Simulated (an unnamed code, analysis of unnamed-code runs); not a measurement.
## V_P in BP (F-43m), charge 0

One charge state (0) of a vacancy in BP (F-43m), run in a cell of 64 host atoms with 1 P taken out.

Program: the unnamed code. Level of theory: plane-wave PAW DFT, r2SCAN; relaxation and single points of a defect supercell. Results are calculated unless marked as measured.

## (1) The structure

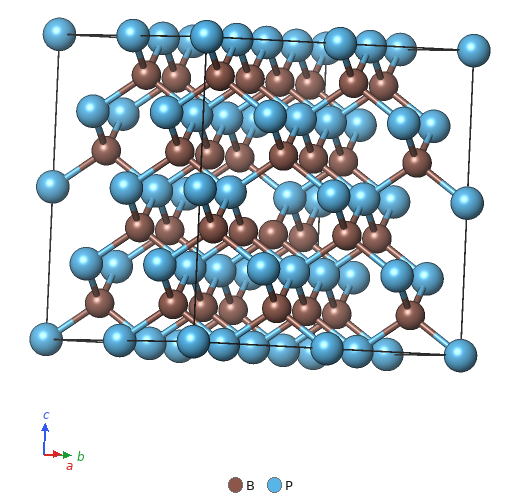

Start, viewed slightly off an axis; boron brown, phosphorus blue. Bonds to atoms that aren't drawn are left out. Some periodic images of atoms are drawn too.

The cell holds 63 atoms: 32 B and 31 P. Its edges and angles: a = 9.073 Å, b = 9.073 Å, c = 9.073 Å, α = 90.0°, β = 90.0°, γ = 90.0°. It derives from BP (space group F-43m). Nearest the centre at fractional (0.375, 0.375, 0.375): B11 at 1.96 Å, B18 at 1.96 Å, B33 at 1.96 Å, B56 at 1.96 Å, P7 at 3.21 Å, P6 at 3.21 Å, P5 at 3.21 Å, P13 at 3.21 Å.

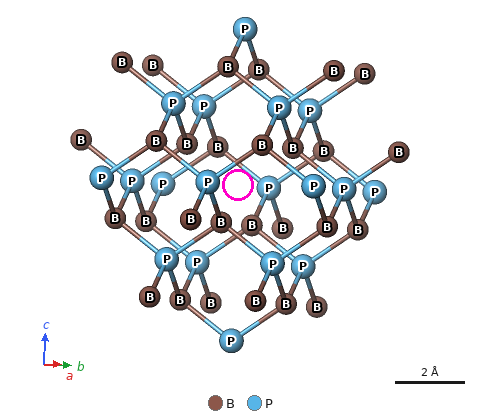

The atoms within 5 Å of the centre. A ring marks the centre wherever it is empty.

Screening for the image-charge correction: ε∞ = 9.30, ε0 = 9.45, computed on the host (DFPT, PBEsol, on the LDA cell), and a cell off the functional's own equilibrium shifts the ionic part.

The cell's shortest repeat is 9.1 Å.

Spin is on, and the cell's moment is fixed at 1 μB.

## (2) Relaxation, r2SCAN

Each atom starts 0.05 Å or so off its site in a random direction: a symmetric start keeps its symmetry, and would miss off-centre moves and Jahn–Teller distortions. Forces are taken at the zone centre alone. The electron count is odd, so at least one spin is unpaired; this run locks the moment at 1 μB.

The input, q0_M1.relax_smeared/input.yaml:

```yaml
crystal:
  lattice:
    - [9.07280782, 0.0, 0.0]
    - [0.0, 0.0, -9.07280782]
    - [0.0, 9.07280782, 0.0]
  atoms:
    - { symbol: B, position: [0.0, 0.0, 0.0] }
    - { symbol: B, position: [0.0, 0.25, 0.25] }
    - { symbol: B, position: [0.25, 0.0, 0.25] }
    - { symbol: B, position: [0.25, 0.25, 0.0] }
    - { symbol: P, position: [0.125, 0.125, 0.375] }
    - { symbol: P, position: [0.125, 0.375, 0.125] }
    - { symbol: P, position: [0.375, 0.125, 0.125] }
    - { symbol: B, position: [0.0, 0.0, 0.5] }
    - { symbol: B, position: [0.0, 0.25, 0.75] }
    - { symbol: B, position: [0.25, 0.0, 0.75] }
    - { symbol: B, position: [0.25, 0.25, 0.5] }
    - { symbol: P, position: [0.125, 0.125, 0.875] }
    - { symbol: P, position: [0.125, 0.375, 0.625] }
    - { symbol: P, position: [0.375, 0.125, 0.625] }
    - { symbol: P, position: [0.375, 0.375, 0.875] }
    - { symbol: B, position: [0.0, 0.5, 0.0] }
    - { symbol: B, position: [0.0, 0.75, 0.25] }
    - { symbol: B, position: [0.25, 0.5, 0.25] }
    - { symbol: B, position: [0.25, 0.75, 0.0] }
    - { symbol: P, position: [0.125, 0.625, 0.375] }
    - { symbol: P, position: [0.125, 0.875, 0.125] }
    - { symbol: P, position: [0.375, 0.625, 0.125] }
    - { symbol: P, position: [0.375, 0.875, 0.375] }
    - { symbol: B, position: [0.0, 0.5, 0.5] }
    - { symbol: B, position: [0.0, 0.75, 0.75] }
    - { symbol: B, position: [0.25, 0.5, 0.75] }
    - { symbol: B, position: [0.25, 0.75, 0.5] }
    - { symbol: P, position: [0.125, 0.625, 0.875] }
    - { symbol: P, position: [0.125, 0.875, 0.625] }
    - { symbol: P, position: [0.375, 0.625, 0.625] }
    - { symbol: P, position: [0.375, 0.875, 0.875] }
    - { symbol: B, position: [0.5, 0.0, 0.0] }
    - { symbol: B, position: [0.5, 0.25, 0.25] }
    - { symbol: B, position: [0.75, 0.0, 0.25] }
    - { symbol: B, position: [0.75, 0.25, 0.0] }
    - { symbol: P, position: [0.625, 0.125, 0.375] }
    - { symbol: P, position: [0.625, 0.375, 0.125] }
    - { symbol: P, position: [0.875, 0.125, 0.125] }
    - { symbol: P, position: [0.875, 0.375, 0.375] }
    - { symbol: B, position: [0.5, 0.0, 0.5] }
    - { symbol: B, position: [0.5, 0.25, 0.75] }
    - { symbol: B, position: [0.75, 0.0, 0.75] }
    - { symbol: B, position: [0.75, 0.25, 0.5] }
    - { symbol: P, position: [0.625, 0.125, 0.875] }
    - { symbol: P, position: [0.625, 0.375, 0.625] }
    - { symbol: P, position: [0.875, 0.125, 0.625] }
    - { symbol: P, position: [0.875, 0.375, 0.875] }
    - { symbol: B, position: [0.5, 0.5, 0.0] }
    - { symbol: B, position: [0.5, 0.75, 0.25] }
    - { symbol: B, position: [0.75, 0.5, 0.25] }
    - { symbol: B, position: [0.75, 0.75, 0.0] }
    - { symbol: P, position: [0.625, 0.625, 0.375] }
    - { symbol: P, position: [0.625, 0.875, 0.125] }
    - { symbol: P, position: [0.875, 0.625, 0.125] }
    - { symbol: P, position: [0.875, 0.875, 0.375] }
    - { symbol: B, position: [0.5, 0.5, 0.5] }
    - { symbol: B, position: [0.5, 0.75, 0.75] }
    - { symbol: B, position: [0.75, 0.5, 0.75] }
    - { symbol: B, position: [0.75, 0.75, 0.5] }
    - { symbol: P, position: [0.625, 0.625, 0.875] }
    - { symbol: P, position: [0.625, 0.875, 0.625] }
    - { symbol: P, position: [0.875, 0.625, 0.625] }
    - { symbol: P, position: [0.875, 0.875, 0.875] }
  host:
    repeats: [2, 2, 2]
    atoms:
      - { symbol: B, position: [0.0, 0.0, 0.0] }
      - { symbol: B, position: [0.0, 0.5, 0.5] }
      # ... 6 more atoms of the perfect host
basis:
  ecutwfc: 500
  xc_grid: 2
hamiltonian:
  xc: r2scan
kpoints:
  mp_grid: { grid: [1, 1, 1] }
magnetization:
  spin_polarized: true
  initial_magnetization: 1
  spin_locking: { lock_magnetization: hard }
scf:
  occupations: { method: fermi_dirac, width: 0.01 }
  max_iter: 60
output:
  forces: true
  charged_corrections:
    epsilon: 9.3
    static_epsilon: 9.45
    defect_position: [0.375, 0.375, 0.375]
relax:
  f_tol: 0.01
  max_steps: 80
  random_displacement: { amplitude: 0.05, seed: 5147 }
checkpoint:
  write: "../q0_M1.relax_smeared.run"
  compress: false
  write_wavefunctions: true
  write_every: 100000
```

Launch:

```bash
dft run input.yaml --threads 4 --pin off --max-ram 7536MiB --backend cpu --events-out ev --progress --plain --runs-dir out
```

Numbers of over 12 decimals in the logs are rounded to 6 here.

Output:

```text
[... repeated set-up lines and file paths are left out, and long positions are rounded to six places ...]
Warning: This run holds its total moment fixed (magnetization.spin_locking.lock_magnetization: hard) and mixes its density by anderson or broyden (scf.mixing.algorithm, typed or taken by auto). [...]
Engine: dft, aarch64-unknown-linux-gnu
Pseudopotentials: kind: paw
Pseudopotential: B, paw, valence charge 3, recommended cutoff 500 eV (meta_gga), B.paw
Pseudopotential: P, paw, valence charge 5, recommended cutoff 500 eV (meta_gga), P.paw
Functional definition: r2SCAN
  parameter k0 = 0.174
  parameter k1 = 0.065
  parameter a1 = 4.9479
  exchange = r2scan_x(k0 = k0, k1 = k1, a1 = a1)
  correlation = r2scan_c
Crystal: 63 atoms, lattice volume = 746.836 Å³
Basis set: ecut = 500 eV, 18949 PW (Γ), exchange–correlation on 144×144×144 points (8 copies of the dense FFT grid, shifted against one another)
Bands: 189, of which v1, the nominal top of the filled ones, is band 126 counted from 1 (125 counted from 0)
Symmetry: 1 space group operations
k-points: 1
Non-local potential: B, projectors of the file, l = 0: 2, l = 1: 2, l = 2: 1
Non-local potential: P, projectors of the file, l = 0: 2, l = 1: 2, l = 2: 2
PAW form: soft (Blöchl's): semilocal exchange-correlation on the pseudo side does not see the compensation charge
PAW frozen core: B, regenerated for the run's functional (the file was generated under x = pbe(κ = 0.804, μ = 0.219515), c = pbe(β = 0.066725))
PAW frozen core: P, regenerated for the run's functional (the file was generated under x = pbe(κ = 0.804, μ = 0.219515), c = pbe(β = 0.066725))
PAW one-centre angular grid: B, 302 points (default); XC on 160 Gauss nodes
PAW one-centre angular grid: P, 302 points (default); XC on 160 Gauss nodes
Initial density: superposition of atomic densities (chi_scale 0.1, normalization cell)
Starting moments: Σ|m| = 1 μB on 63 of 63 sites
Initial wavefunctions: pseudopotential atomic-orbital guess
Functional: x = r2scan, c = r2scan; τ floored in thin density (d = 2e-4 eV/Å³)
SCF iter   1: F=—  HF=-28573.261909 eV  |F-HF|=—  |Δ(HF+E_count)|=         —  Δρ=4.34e-2 (↑4.34e-2 ↓4.34e-2)  dr2=5.82e1  dr2_τ=1.64e0  dr2_m=4.26e-2  M=1.000 μB ∫|m|=1.006 μB  β_m=1.20  ethr=3.10e-3  ⟨swp⟩=7.0  Hψ=1928  notcnv=0  defer=44
preconditioner: auto → Resta (q_TF=auto, 2.275 Å⁻¹)  ε∞=4.5  [insulator: Δε(μ)=0.055 eV  Ē_g=11.470 eV  σ=0.010 eV  W_gap=0.88  n_scr=146 (ndim 8)  ℏωp=21.5 eV  f_vac=0.000  D(μ)=11.44/eV (n_scr^D=56)  ε∞_Penn≈4.5]
spin=Collinear: Resta preconditioning applied to the charge; magnetization (m = ρ↑ − ρ↓) channel mixes plain (no charge-response kernel on spin).
SCF iter   2: F=—  HF=-28565.231149 eV  |F-HF|=—  |Δ(HF+E_count)|=    8.03e0  Δρ=3.03e-2 (↑3.03e-2 ↓3.01e-2)  dr2=2.66e1  dr2_τ=4.87e-2  dr2_m=1.73e-2  M=1.000 μB ∫|m|=1.217 μB  β_m=1.20  ethr=3.10e-3  ⟨swp⟩=2.0  Hψ=644  notcnv=0  defer=108  κ⁻¹=1.0e0(r=1)
SCF iter   3: F=—  HF=-28561.168747 eV  |F-HF|=—  |Δ(HF+E_count)|=    4.06e0  Δρ=1.07e-2 (↑1.06e-2 ↓1.07e-2)  dr2=3.04e0  dr2_τ=1.48e-2  dr2_m=1.43e-2  M=1.000 μB ∫|m|=1.572 μB  β_m=1.20  ethr=3.10e-3  ⟨swp⟩=2.5  Hψ=549  notcnv=0  defer=108  κ⁻¹=6.2e-2(r=2)
SCF iter   4: F=—  HF=-28561.203235 eV  |F-HF|=—  |Δ(HF+E_count)|=   3.45e-2  Δρ=5.59e-3 (↑5.59e-3 ↓5.30e-3)  dr2=9.26e-1  dr2_τ=2.53e-3  dr2_m=6.81e-3  M=1.000 μB ∫|m|=1.616 μB  β_m=1.20  ethr=1.21e-3  ⟨swp⟩=2.0  Hψ=454  notcnv=0  defer=118  κ⁻¹=9.4e-3(r=3)
SCF iter   5: F=—  HF=-28561.195728 eV  |F-HF|=—  |Δ(HF+E_count)|=   7.51e-3  Δρ=3.12e-3 (↑3.12e-3 ↓1.76e-3)  dr2=2.73e-1  dr2_τ=1.06e-3  dr2_m=6.76e-3  M=1.000 μB ∫|m|=1.669 μB  β_m=1.20  ethr=3.69e-4  ⟨swp⟩=3.0  Hψ=504  notcnv=0  defer=118  κ⁻¹=1.7e-3(r=4)
SCF iter   6: F=—  HF=-28561.184252 eV  |F-HF|=—  |Δ(HF+E_count)|=   1.15e-2  Δρ=1.99e-3 (↑1.99e-3 ↓1.49e-3)  dr2=1.23e-1  dr2_τ=5.70e-4  dr2_m=9.63e-4  M=1.000 μB ∫|m|=1.643 μB  β_m=1.20  ethr=1.09e-4  ⟨swp⟩=2.5  Hψ=385  notcnv=0  defer=118  κ⁻¹=1.6e-3(r=5)
SCF iter   7: F=—  HF=-28561.169831 eV  |F-HF|=—  |Δ(HF+E_count)|=   1.44e-2  Δρ=8.74e-4 (↑7.75e-4 ↓8.74e-4)  dr2=1.39e-2  dr2_τ=1.82e-4  dr2_m=1.83e-3  M=1.000 μB ∫|m|=1.590 μB  β_m=1.20  ethr=4.89e-5  ⟨swp⟩=4.0  Hψ=529  notcnv=0  defer=118  κ⁻¹=9.4e-5(r=6)
SCF iter   8: F=—  HF=-28561.187381 eV  |F-HF|=—  |Δ(HF+E_count)|=   1.75e-2  Δρ=8.27e-4 (↑8.27e-4 ↓4.75e-4)  dr2=1.37e-2  dr2_τ=1.29e-4  dr2_m=1.45e-3  M=1.000 μB ∫|m|=1.642 μB  β_m=1.20  ethr=5.54e-6  ⟨swp⟩=4.0  Hψ=616  notcnv=0  defer=118  κ⁻¹=4.3e-5(r=7)
SCF iter   9: F=—  HF=-28561.196509 eV  |F-HF|=—  |Δ(HF+E_count)|=   9.13e-3  Δρ=6.52e-4 (↑6.52e-4 ↓3.38e-4)  dr2=7.82e-3  dr2_τ=8.19e-5  dr2_m=7.05e-4  M=1.000 μB ∫|m|=1.736 μB  β_m=1.20  ethr=5.46e-6  ⟨swp⟩=4.0  Hψ=617  notcnv=0  defer=118  κ⁻¹=1.5e-5(r=8)
SCF iter  10: F=—  HF=-28561.199411 eV  |F-HF|=—  |Δ(HF+E_count)|=   2.90e-3  Δρ=2.74e-4 (↑2.71e-4 ↓2.74e-4)  dr2=1.22e-3  dr2_τ=3.50e-5  dr2_m=1.06e-5  M=1.000 μB ∫|m|=1.812 μB  β_m=1.20  ethr=3.11e-6  ⟨swp⟩=3.5  Hψ=666  notcnv=0  defer=118  κ⁻¹=8.5e-6(r=8)
[...]
relax step   4: F+E_penalty+E_count = -28563.40352671 eV  Δ(F+E_penalty+E_count) = +2.992e-3 eV  max|allowed force component| = 2.369e-1 eV/Å  Δτ_max = 0.0261 Å  (11 SCF iters, dr2 threshold 2.22e-6 eV, rejected (line search))
relax step   5: F+E_penalty+E_count = -28563.41599408 eV  Δ(F+E_penalty+E_count) = -9.475e-3 eV  max|allowed force component| = 2.814e-2 eV/Å  Δτ_max = 0.0129 Å  (12 SCF iters, accepted)
relax step   6: F+E_penalty+E_count = -28563.41644063 eV  Δ(F+E_penalty+E_count) = -4.466e-4 eV  max|allowed force component| = 9.317e-3 eV/Å  Δτ_max = 0.0063 Å  (10 SCF iters, accepted)
[...]
relax step   7: F+E_penalty+E_count = -28563.41646702 eV  Δ(F+E_penalty+E_count) = -2.639e-5 eV  max|allowed force component| = 3.293e-3 eV/Å  Δτ_max = 0.0021 Å  (9 SCF iters, accepted)
NSCF: frozen V_eff on 1 k-points
the band table was solved once a step of the walk had ended and its energy, with any forces and stress, was formed, with the checks that follow a solve (2066 applications of the Hamiltonian). They found nothing against the state; [...]
iter 1 solved again at ethr=1.00e-12 eV; its pass at ethr=3.10e-3 eV (dr2=2.21e-9 eV) is discarded
SCF iter   1: F=—  HF=-28563.416467 eV  |F-HF|=—  |Δ(HF+E_count)|=         —  Δρ=3.25e-7 (↑3.25e-7 ↓3.14e-7)  dr2=2.17e-9  dr2_τ=1.15e-11  dr2_m=1.05e-10  M=1.000 μB ∫|m|=1.900 μB  β_m=1.20  ethr=1.00e-12  ⟨swp⟩=2.0  Hψ=1304  notcnv=0
SCF iter   2: F=-28563.416467 eV  HF=-28563.416467 eV  |F-HF|=5.24e-10  |Δ(HF+E_count)|=   1.14e-9  Δρ=2.86e-7 (↑2.86e-7 ↓2.30e-7)  dr2=1.83e-9  dr2_τ=6.32e-12  dr2_m=4.20e-11  M=1.000 μB ∫|m|=1.900 μB  ethr=1.00e-12  ⟨swp⟩=2.5  Hψ=634  notcnv=0
SCF 8 converged in 2 iterations: F = -28563.416467 eV  dr2 = 1.83e-9
NSCF: frozen V_eff on 1 k-points
the band table was solved once a step of the walk had ended and its energy, with any forces and stress, was formed, with the checks that follow a solve (1430 applications of the Hamiltonian). They found nothing against the state; [...]
SCF converged after 2 iterations
Stability not checked: this state was not tested for a lower state beside it, because the mixer in use, unlike msr1, does not test its closes by its own steps (another_mixer; see scf.mixing.algorithm and scf.lower_state_search)
Magnetization: 1.0000 μB (126.0000 up, 125.0000 down)
Absolute magnetization: 1.9078 μB (∫|ρ↑−ρ↓|, with the PAW one-centre terms)
Spin contamination: 0.1203 ħ² per cell (⟨S²⟩ above its minimum at these occupations)
Per-site moments (μB) at R_I (Å): [(-0.00030082, 0.810326), (0.00314645, 0.807544), (0.00314809, 0.807533), [... 60 left out ...]
Free energy (F): -28563.416467 eV
Harris-Foulkes:  -28563.416467 eV  (|F-HF|=5.24e-10)
Internal energy: -28563.416467 eV  (E = F + TS)
E sigma→0 (E₀):  -28563.416467 eV
Entropy (-TS):   -0.000000 eV (-0.000 meV/atom)
Fermi energy:    10.203973 (↑ 10.243191, ↓ 9.513266) eV
--- Per-component energies (eV) ---
  E_band       = 542.060867
  E_kinetic    = 3828.664643
  E_local      = -2398.410570  (includes V_loc(G=0)·N_el)
  E_nonlocal   = 1379.443182
  E_hartree    = 650.491200
  E_xc         = -2854.225028
  E_vxc        = -3391.173843  (∫ρ·V_xc dr)
  E_paw        = -20411.366601  (= ΣΔE_a)
  E_vpaw       = -332.276053  (= ΣTr[D̂ρ^β])
  E_aug_tail   = -0.000033  (compensation charges beyond the density's cutoff)
  E_vtau       = 154.831065  (kinetic-family band-sum trace: ∫τ·v_τ [+ j·A + Jᵃ·Aᵃ] dr)
  E_ewald      = -8754.607007
  E_core_change = -3.406253  (= ΣΔE_core)
  E_smearing   = -0.000000  (= −TS)
  E_closure    = -0.000000  (closes the sum)
  Σ components = -28563.416467   (vs F -28563.416467, Δ=0.00e0)
--- Forces (eV/Å), atoms counted from 1 ---
  atom   1  B      0.00005221     0.00011168    -0.00026254
  atom   2  B     -0.00030919    -0.00012754     0.00043095
  [... 2 atoms left out ...]
  atom   5  P     -0.00061581     0.00135197     0.00072920
  atom   6  P      0.00093106    -0.00004360    -0.00169294
  [... 4 atoms left out ...]
  atom  11  B      0.00122984    -0.00247134    -0.00157917
  [... 1 atom left out ...]
  atom  13  P     -0.00061333     0.00070234     0.00142320
  atom  14  P     -0.00074416     0.00087427     0.00057779
  [... 3 atoms left out ...]
  atom  18  B     -0.00094094    -0.00018519     0.00029146
  [... 3 atoms left out ...]
  atom  22  P     -0.00116186    -0.00008388     0.00011314
  [... 7 atoms left out ...]
  atom  30  P      0.00233640    -0.00058546    -0.00000631
  [... 2 atoms left out ...]
  atom  33  B     -0.00077333    -0.00139380     0.00063556
  [... 22 atoms left out ...]
  atom  56  B      0.00234281     0.00103591    -0.00295303
  [... 7 atoms left out ...]
  max |Σ_I F_I| component: 2.62e-3 eV/Å
--- Band table (eV) ---
  k-point 0 ↑: bands = ["-7.2828", "-5.7964", "-5.7856", "-5.7794", [... 181 left out ...] "15.8629", "15.8727", "15.8789", "16.0625"]
  k-point 0 ↓: bands = ["-7.2711", "-5.7940", "-5.7861", "-5.7694", [... 181 left out ...] "15.8648", "15.8894", "15.8956", "16.0738"]
--- Relaxed structure (7 steps of the walk, 6 accepted, 0 SCFs on fresh bases) ---
  F+E_penalty+E_count = -28563.41646702 eV   max|allowed force component| = 3.293e-3 eV/Å
  atoms:
    - { symbol: B, position: [0.000162, 0.000487, 0.000597] }
    - { symbol: B, position: [0.000129, 0.250090, 0.251515] }
    [... 2 atoms left out ...]
    - { symbol: P, position: [0.124767, 0.125092, 0.376530] }
    - { symbol: P, position: [0.126405, 0.373657, 0.127643] }
    [... 4 atoms left out ...]
    - { symbol: B, position: [0.236134, 0.236462, 0.512815] }
    [... 1 atom left out ...]
    - { symbol: P, position: [0.126172, 0.375235, 0.624621] }
    - { symbol: P, position: [0.374906, 0.126498, 0.624619] }
    [... 3 atoms left out ...]
    - { symbol: B, position: [0.237641, 0.512982, 0.238208] }
    [... 3 atoms left out ...]
    - { symbol: P, position: [0.376956, 0.624202, 0.127640] }
    [... 7 atoms left out ...]
    - { symbol: P, position: [0.375374, 0.624420, 0.624604] }
    [... 2 atoms left out ...]
    - { symbol: B, position: [0.512655, 0.237963, 0.238215] }
    [... 22 atoms left out ...]
    - { symbol: B, position: [0.514038, 0.514359, 0.512700] }
    [... 7 atoms left out ...]
```

Elapsed: 2 min, on 4 threads of Arm Neoverse V2, shared host; peak memory 1.6 GiB; 7.7 min of CPU time.

Step by step:

```tsv
step	energy less that of the first step (eV)	largest force component (eV/Å)
1	0.0000	1.9844
2	-1.6288	0.8232
3	-2.2058	0.1884
4	-2.2028	0.2369
5	-2.2153	0.0281
6	-2.2157	0.0093
7	-2.2158	0.0033
```

Relaxation step 4 was tried and not accepted.

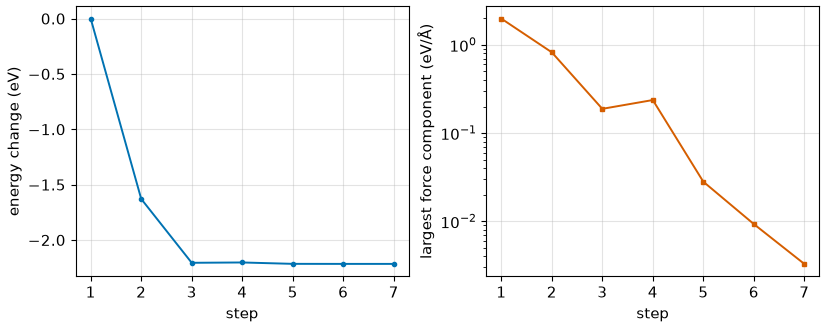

Energy and largest force along the relaxation.

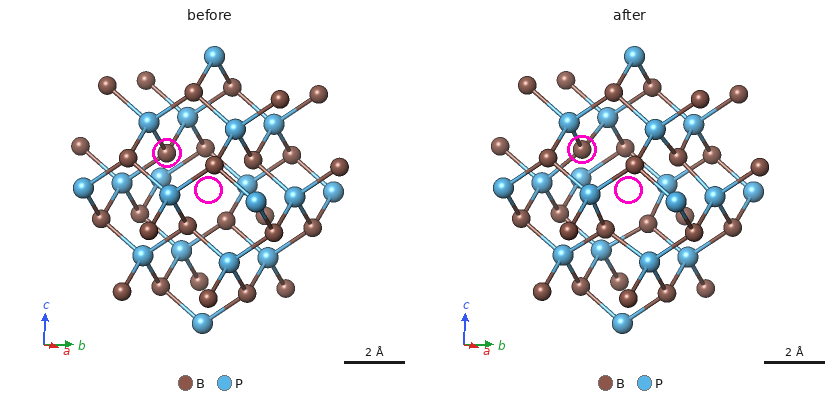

Before and after: the atoms that start within 5 Å of the centre. B11, which moves most, is ringed if it is among them. A ring with no atom in it marks the empty centre.

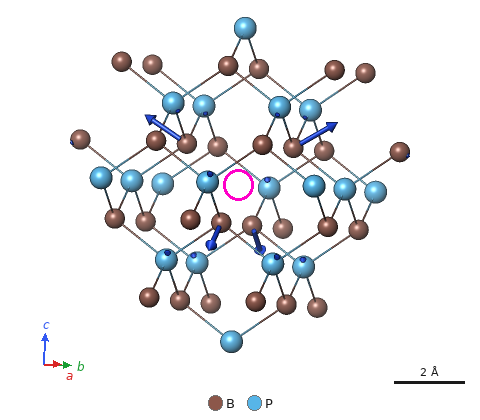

Displacements in the relaxation from the typed sites near the centre, exaggerated, the mean shift taken out; the longest in the cell stands for 0.21 Å. A ring marks the centre wherever it is empty.

The atoms that moved most (Å, from the sites as typed, ahead of the random displacement, the mean shift of all atoms taken out):

```tsv
atom	dx	dy	dz	length
B11	-0.127	0.109	0.127	0.210
B56	0.126	0.108	-0.126	0.208
B18	-0.113	-0.115	-0.114	0.197
B33	0.114	-0.114	0.113	0.197
P20	0.014	0.020	0.013	0.028
P36	-0.013	0.020	-0.014	0.027
P7	-0.016	0.016	-0.012	0.026
P22	0.016	0.016	0.011	0.026
```

The largest force component ends at 0.0033 eV/Å, within the tolerance of 0.01 eV/Å. The energy fell by 2.22 eV, counted from the randomly displaced start.

Neighbours of the ideal centre at the end:

```tsv
atom	distance (Å)
B33	2.155
B18	2.159
B11	2.175
B56	2.180
P7	3.180
P6	3.182
P37	3.184
P22	3.186
P36	3.187
P20	3.191
P14	3.196
P13	3.198
P45	3.199
P30	3.201
P5	3.209
P52	3.216
```

[end of part 1 of 2]

[Logs are printed without paths, hosts, clocks, repeated set-up lines and the standing remarks that a program may print on its own settings, such as how far it seeks lower states.]

[Hosts, paths, dates, database ids (printed as entryN), source tags and the programs' standing remarks are cut or masked in the printed files.]

[A defect's name tells the site on which it was built; relaxed atoms can leave that site.]

[For some hosts the program warned that the k-mesh of the response run may be too coarse for force constants and the static dielectric constant; such warnings are not shown here.]
